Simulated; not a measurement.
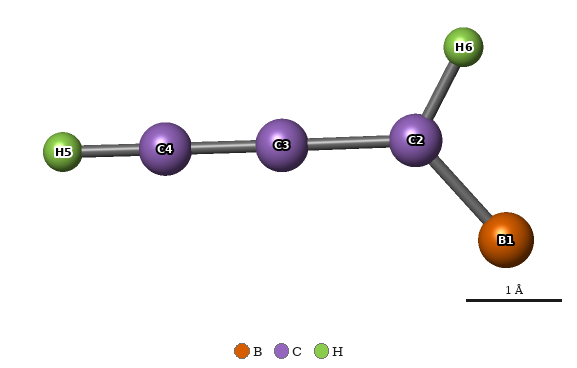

Figure 1. The starting structure (ball-and-stick view, seen at a tilt; atoms are numbered from 1 in the order of the input).

C3H2B: geometry relaxation

- system: C3H2B, multiplicity 2
- method: UKS PBE0-D4/def2-TZVP

Figures and captions count atoms from 1; the log counts them from 0 in places.

## Input
```yaml
crystal:
  periodic: [false, false, false]
  atoms:
    - {symbol: B, position_ang: [-0.534071, -2.288685, 0.941724]}
    - {symbol: C, position_ang: [-0.008829, -1.512424, -0.126489]}
    - {symbol: C, position_ang: [0.114056, -0.113531, -0.244635]}
    - {symbol: C, position_ang: [0.224448, 1.105604, -0.355062]}
    - {symbol: H, position_ang: [0.322335, 2.177335, -0.453864]}
    - {symbol: H, position_ang: [0.331986, -2.162747, -0.963800]}
basis:
  gaussian: {orbitals: def2-TZVP}
magnetization: {spin_polarized: true, initial_magnetization: 1}
hamiltonian: {xc: pbe0, dispersion: d4}
relax: {f_tol: 0.005, max_steps: 200}
```

Run as:
```bash
dft run in.yaml --threads 2 --pin off --events-out ev --progress --plain --max-ram 4352MiB
```

## Log
```
Functional definition: PBE0
  name "PBE0"
  cite "Adamo & Barone, J. Chem. Phys. 110, 6158 (1999) doi:10.1063/1.478522"
  cite "Perdew, Burke & Ernzerhof, Phys. Rev. Lett. 77, 3865 (1996) doi:10.1103/PhysRevLett.77.3865"
  parent pbe
  parameter a = 0.25
  parameter kappa = 0.804
  parameter beta = 0.06672455060314922
  exchange = (1 - a)*pbe_x(kappa = kappa, mu = beta*pi^2/3) + a*exact_x
  correlation = pbe_c(beta = beta)
797 factors; their error is unknown
mean field evaluation 1: about -3800.5914 eV, gradient 4.2e1 eV
mean field evaluation 2: about -3738.9612 eV, gradient 9.2e1 eV
mean field evaluation 4: about -3809.2938 eV, gradient 1.0e1 eV
mean field evaluation 8: about -3809.8404 eV, gradient 1.6e-1 eV
mean field evaluation 16: about -3809.8469 eV, gradient 5.1e-3 eV
mean field evaluation 32: about -3809.1452 eV, gradient 6.8e0 eV
mean field -3809.84687512 eV, -140.0092902535 hartree, gradient 1.9e-5 eV, S^2 0.778805; 2 other end points of the search recorded, 0 dependent functions left out
the calculation of the forces begins
reference -3809.84690436 eV, -140.0092913284 hartree; 13, 12 occupied and 123, 124 virtual orbitals, 797 factors
relax step   1: F+E_penalty+E_count = -3809.93587736 eV  Δ(F+E_penalty+E_count) = +0.000e0 eV  max|allowed force component| = 1.942e0 eV/Å  Δτ_max = 0.0000 Å  (71 SCF iters, accepted)
these checks for a lower state are left out or cut short: starts, cluster_reference, orbital_swaps, neighbouring_geometries, increment
797 factors; their error is unknown
mean field -3809.89696941 eV, -140.0111311850 hartree, gradient 1.2e-5 eV, S^2 0.775721; 0 other end points of the search recorded, 0 dependent functions left out
the calculation of the forces begins
reference -3809.89699855 eV, -140.0111322556 hartree; 13, 12 occupied and 123, 124 virtual orbitals, 797 factors
relax step   2: F+E_penalty+E_count = -3809.98658535 eV  Δ(F+E_penalty+E_count) = -5.071e-2 eV  max|allowed force component| = 3.793e-1 eV/Å  Δτ_max = 0.0360 Å  (50 SCF iters, accepted)
these checks for a lower state are left out or cut short: starts, cluster_reference, orbital_swaps, neighbouring_geometries, increment
797 factors; their error is unknown
mean field -3809.83172043 eV, -140.0087333289 hartree, gradient 2.3e-5 eV, S^2 0.768545; 0 other end points of the search recorded, 0 dependent functions left out
the calculation of the forces begins
reference -3809.83174969 eV, -140.0087344044 hartree; 13, 12 occupied and 123, 124 virtual orbitals, 797 factors
relax step   3: F+E_penalty+E_count = -3809.92154181 eV  Δ(F+E_penalty+E_count) = +6.504e-2 eV  max|allowed force component| = 8.042e-1 eV/Å  Δτ_max = 0.1517 Å  (55 SCF iters, rejected (line search))
these checks for a lower state are left out or cut short: starts, cluster_reference, orbital_swaps, neighbouring_geometries, increment
797 factors; their error is unknown
mean field evaluation 64: about -3809.8988 eV, gradient 1.5e-5 eV
mean field -3809.89880005 eV, -140.0111984596 hartree, gradient 1.5e-5 eV, S^2 0.774825; 0 other end points of the search recorded, 0 dependent functions left out
the calculation of the forces begins
reference -3809.89882912 eV, -140.0111995279 hartree; 13, 12 occupied and 123, 124 virtual orbitals, 797 factors
relax step   4: F+E_penalty+E_count = -3809.98854382 eV  Δ(F+E_penalty+E_count) = -1.958e-3 eV  max|allowed force component| = 3.152e-1 eV/Å  Δτ_max = 0.0249 Å  (48 SCF iters, accepted)
these checks for a lower state are left out or cut short: starts, cluster_reference, orbital_swaps, neighbouring_geometries, increment
797 factors; their error is unknown
mean field -3809.87182172 eV, -140.0102070243 hartree, gradient 1.0e-5 eV, S^2 0.773026; 0 other end points of the search recorded, 0 dependent functions left out
the calculation of the forces begins
reference -3809.87185096 eV, -140.0102080989 hartree; 13, 12 occupied and 123, 124 virtual orbitals, 797 factors
relax step   5: F+E_penalty+E_count = -3809.96153816 eV  Δ(F+E_penalty+E_count) = +2.701e-2 eV  max|allowed force component| = 4.728e-1 eV/Å  Δτ_max = 0.0978 Å  (55 SCF iters, rejected (line search))
these checks for a lower state are left out or cut short: starts, cluster_reference, orbital_swaps, neighbouring_geometries, increment
797 factors; their error is unknown
mean field -3809.90230663 eV, -140.0113273240 hartree, gradient 1.5e-5 eV, S^2 0.775228; 0 other end points of the search recorded, 0 dependent functions left out
the calculation of the forces begins
reference -3809.90233564 eV, -140.0113283903 hartree; 13, 12 occupied and 123, 124 virtual orbitals, 797 factors
relax step   6: F+E_penalty+E_count = -3809.99219466 eV  Δ(F+E_penalty+E_count) = -3.651e-3 eV  max|allowed force component| = 4.043e-2 eV/Å  Δτ_max = 0.0171 Å  (49 SCF iters, accepted)
these checks for a lower state are left out or cut short: starts, cluster_reference, orbital_swaps, neighbouring_geometries, increment
797 factors; their error is unknown
mean field -3809.90249703 eV, -140.0113343212 hartree, gradient 2.4e-5 eV, S^2 0.775194; 0 other end points of the search recorded, 0 dependent functions left out
the calculation of the forces begins
reference -3809.90252599 eV, -140.0113353856 hartree; 13, 12 occupied and 123, 124 virtual orbitals, 797 factors
relax step   7: F+E_penalty+E_count = -3809.99250301 eV  Δ(F+E_penalty+E_count) = -3.084e-4 eV  max|allowed force component| = 1.041e-1 eV/Å  Δτ_max = 0.0220 Å  (45 SCF iters, accepted)
these checks for a lower state are left out or cut short: starts, cluster_reference, orbital_swaps, neighbouring_geometries, increment
797 factors; their error is unknown
mean field evaluation 96: about -3809.9026 eV, gradient 3.5e-3 eV
mean field -3809.90258239 eV, -140.0113374583 hartree, gradient 1.2e-5 eV, S^2 0.775276; 0 other end points of the search recorded, 0 dependent functions left out
the calculation of the forces begins
reference -3809.90261135 eV, -140.0113385224 hartree; 13, 12 occupied and 123, 124 virtual orbitals, 797 factors
relax step   8: F+E_penalty+E_count = -3809.99263698 eV  Δ(F+E_penalty+E_count) = -1.340e-4 eV  max|allowed force component| = 7.710e-3 eV/Å  Δτ_max = 0.0036 Å  (45 SCF iters, accepted)
these checks for a lower state are left out or cut short: starts, cluster_reference, orbital_swaps, neighbouring_geometries, increment
797 factors; their error is unknown
mean field -3809.90258826 eV, -140.0113376740 hartree, gradient 1.5e-5 eV, S^2 0.775257; 0 other end points of the search recorded, 0 dependent functions left out
the calculation of the forces begins
reference -3809.90261722 eV, -140.0113387382 hartree; 13, 12 occupied and 123, 124 virtual orbitals, 797 factors
relax step   9: F+E_penalty+E_count = -3809.99264532 eV  Δ(F+E_penalty+E_count) = -8.335e-6 eV  max|allowed force component| = 3.752e-3 eV/Å  Δτ_max = 0.0013 Å  (47 SCF iters, accepted)
797 factors; their error is unknown
mean field evaluation 128: about -3809.9026 eV, gradient 3.6e-3 eV
```

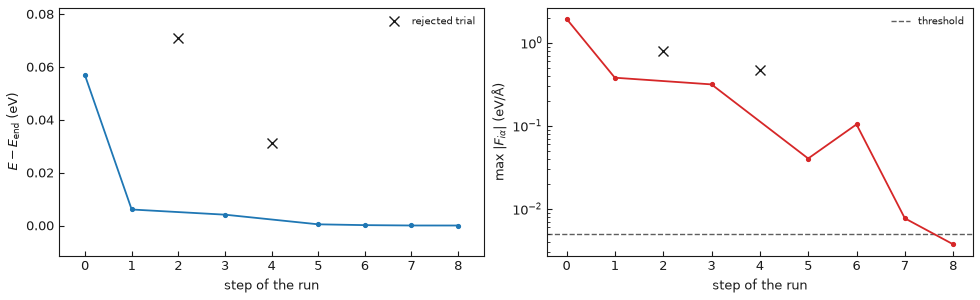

Figure 2. Progress of the relaxation, step by step (the first geometry is step 0 here and step 1 in the log).

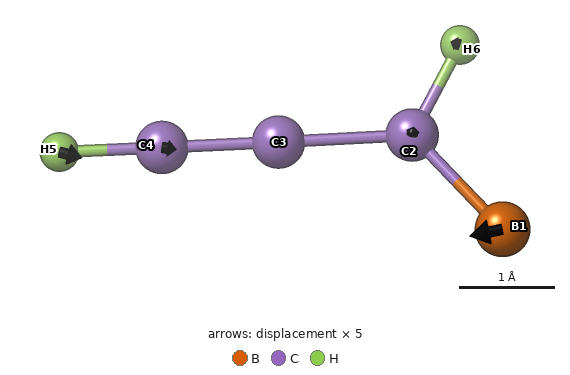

Figure 3. The starting structure with the displacements as black arrows, magnified 5 times (ball-and-stick view, seen at a tilt). The two geometries are laid on each other by the best rigid fit. B1 moves most after the best rigid fit: 0.073 Å. Largest moves by element: B 0.073 Å, H 0.051 Å, C 0.032 Å. Among the contacts that change: C3–C4 1.229 → 1.205 Å, B1–C2 1.421 → 1.399 Å, C2–H6 1.114 → 1.092 Å, C4–H5 1.081 → 1.064 Å. Among the angles that change: B1–C2–H6 111.1° → 115.1°, B1–C2–C3 129.6° → 125.9°. After 8 geometry steps the energy has fallen by 0.057 eV. Largest force component: 1.9 eV/Å at the start, 0.0038 eV/Å at the end. The line search rejected the trial steps at points 2, 4 (counted from 0) and went back. (Atoms are counted from 1 in the order of the input.)

```
mean field -3809.90258826 eV, -140.0113376740 hartree, gradient 1.4e-5 eV, S^2 0.775257; 3 other end points of the search recorded, 0 dependent functions left out
the calculation of the forces begins
reference -3809.90261722 eV, -140.0113387382 hartree; 13, 12 occupied and 123, 124 virtual orbitals, 797 factors
Total energy: -3809.99267428 eV, -140.0146482739 hartree
Atom 0 at    -0.531282    -2.216293     0.947298 Å, force     0.000052     0.000080    -0.000107 eV/Å
Atom 1 at    -0.003709    -1.518690    -0.144419 Å, force    -0.000249     0.000261     0.000604 eV/Å
Atom 2 at     0.115646    -0.121701    -0.251778 Å, force    -0.000158    -0.001020     0.000205 eV/Å
Atom 3 at     0.219035     1.074996    -0.346297 Å, force     0.000164     0.003752     0.000061 eV/Å
Atom 4 at     0.312461     2.130915    -0.434580 Å, force    -0.000087    -0.002198    -0.000045 eV/Å
Atom 5 at     0.337773    -2.143675    -0.972349 Å, force     0.000278    -0.000876    -0.000718 eV/Å
Dipole moment:    -0.044333    -0.206226     0.075105 e Å
```

## Trajectory as extended XYZ (Å, eV, eV/Å), 9 frames, from step=1 to step=9
```
6
Properties=species:S:1:pos:R:3:forces:R:3 step=1 energy=-3809.93588
B    -0.5341   -2.2887    0.9417    0.3495   0.5975  -0.6930
C    -0.0088   -1.5124   -0.1265   -0.1477  -0.6094   0.2223
C     0.1141   -0.1135   -0.2446    0.1716   1.9418  -0.1616
C     0.2244    1.1056   -0.3551   -0.1550  -1.6995   0.1582
H     0.3223    2.1773   -0.4539   -0.0574  -0.6390   0.0569
H     0.3320   -2.1627   -0.9638   -0.1610   0.4086   0.4173
6
Properties=species:S:1:pos:R:3:forces:R:3 step=2 energy=-3809.98659
B    -0.5169   -2.2652    0.9371    0.0703   0.2248  -0.2426
C    -0.0302   -1.5028   -0.1384    0.0599  -0.3793   0.1405
C     0.1040   -0.1105   -0.2498   -0.0287   0.0128  -0.0035
C     0.2222    1.0843   -0.3527    0.0075   0.1355  -0.0112
H     0.3275    2.1426   -0.4459   -0.0150  -0.1533   0.0122
H     0.3434   -2.1429   -0.9523   -0.0939   0.1595   0.1046
6
Properties=species:S:1:pos:R:3:forces:R:3 step=3 energy=-3809.92154 accepted=F
B    -0.5859   -2.2513    0.9039    0.4155   0.2559  -0.2328
C     0.1084   -1.5060   -0.0769   -0.7124  -0.6623  -0.4493
C     0.1672   -0.1116   -0.2214    0.1000  -0.8042   0.1562
C     0.2222    1.0773   -0.3510    0.0628   0.7743  -0.0731
H     0.2726    2.1315   -0.4678    0.0057   0.0691  -0.0078
H     0.2654   -2.1342   -0.9889    0.1284   0.3672   0.6068
6
Properties=species:S:1:pos:R:3:forces:R:3 step=4 energy=-3809.98854
B    -0.5240   -2.2518    0.9435   -0.0622  -0.0399   0.0795
C    -0.0244   -1.5174   -0.1317    0.2299   0.3152  -0.2905
C     0.1060   -0.1149   -0.2461   -0.0742  -0.2363   0.0921
C     0.2215    1.0796   -0.3518   -0.0073  -0.0440   0.0036
H     0.3252    2.1335   -0.4484    0.0012   0.0127  -0.0033
H     0.3456   -2.1234   -0.9676   -0.0874  -0.0077   0.1186
6
Properties=species:S:1:pos:R:3:forces:R:3 step=5 energy=-3809.96154 accepted=F
B    -0.5679   -2.2520    0.9203    0.3010   0.2264  -0.2231
C     0.0665   -1.5104   -0.0962   -0.4415  -0.4626  -0.3188
C     0.1487   -0.1138   -0.2291    0.0738  -0.1697   0.0709
C     0.2223    1.0816   -0.3507    0.0274   0.1646  -0.0076
H     0.2889    2.1387   -0.4610   -0.0009  -0.0512   0.0059
H     0.2914   -2.1385   -0.9855    0.0402   0.2924   0.4728
6
Properties=species:S:1:pos:R:3:forces:R:3 step=6 energy=-3809.99219
B    -0.5288   -2.2407    0.9395   -0.0080   0.0050   0.0172
C    -0.0080   -1.5135   -0.1348    0.0167  -0.0279  -0.0404
C     0.1109   -0.1177   -0.2423    0.0065   0.0272  -0.0064
C     0.2202    1.0774   -0.3490   -0.0044  -0.0101   0.0078
H     0.3188    2.1318   -0.4474   -0.0024   0.0060   0.0042
H     0.3369   -2.1318   -0.9682   -0.0085  -0.0001   0.0177
6
Properties=species:S:1:pos:R:3:forces:R:3 step=7 energy=-3809.99250
B    -0.5310   -2.2198    0.9463    0.0098   0.0200  -0.0195
C    -0.0039   -1.5187   -0.1441   -0.0168   0.0603   0.0435
C     0.1152   -0.1198   -0.2509   -0.0009  -0.1041  -0.0084
C     0.2200    1.0763   -0.3483   -0.0037   0.0269   0.0112
H     0.3126    2.1325   -0.4344    0.0017  -0.0044  -0.0047
H     0.3370   -2.1450   -0.9706    0.0100   0.0013  -0.0221
6
Properties=species:S:1:pos:R:3:forces:R:3 step=8 energy=-3809.99264
B    -0.5314   -2.2164    0.9474    0.0020   0.0021  -0.0035
C    -0.0036   -1.5187   -0.1442   -0.0031  -0.0027   0.0045
C     0.1157   -0.1218   -0.2517    0.0018   0.0049  -0.0030
C     0.2195    1.0748   -0.3474   -0.0035  -0.0020   0.0077
H     0.3121    2.1309   -0.4338    0.0019   0.0010  -0.0040
H     0.3377   -2.1434   -0.9723    0.0010  -0.0034  -0.0017
6
Properties=species:S:1:pos:R:3:forces:R:3 step=9 energy=-3809.99264
B    -0.5313   -2.2163    0.9473    0.0001   0.0001  -0.0001
C    -0.0037   -1.5187   -0.1444   -0.0002   0.0003   0.0006
C     0.1156   -0.1217   -0.2518   -0.0002  -0.0010   0.0002
C     0.2190    1.0750   -0.3463    0.0002   0.0038   0.0001
H     0.3125    2.1309   -0.4346   -0.0001  -0.0022   0.0000
H     0.3378   -2.1437   -0.9723    0.0003  -0.0009  -0.0007
```

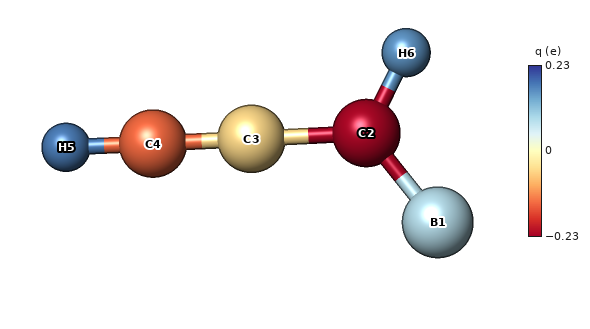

Figure 4. Mulliken charges, as the colour of each atom (ball-and-stick view, seen on its broad side; atoms are numbered from 1 in the order of the input). By element: B +0.08, C −0.22 to −0.05 and H +0.16 to +0.17 e.

## Summary

```json
{"quantity": "outcome", "value": "converged"}
{"quantity": "total energy", "value": "−3809.9927 eV"}
{"quantity": "mean-field energy", "value": "−3809.9026 eV"}
{"quantity": "dispersion energy", "value": "−0.0901 eV"}
{"quantity": "⟨S²⟩", "value": "0.775"}
{"quantity": "SCF solution under orbital rotations", "value": "stable"}
{"quantity": "largest force (length of the vector) at the end", "value": "0.004 eV/Å"}
{"quantity": "dipole moment", "value": "1.08 D"}
{"quantity": "hardware", "value": "2 threads of Arm Neoverse V2, 23 GiB of memory available, shared host"}
{"quantity": "wall time", "value": "34 s (CPU time 65 s)"}
{"quantity": "peak memory", "value": "0.24 GiB"}
```
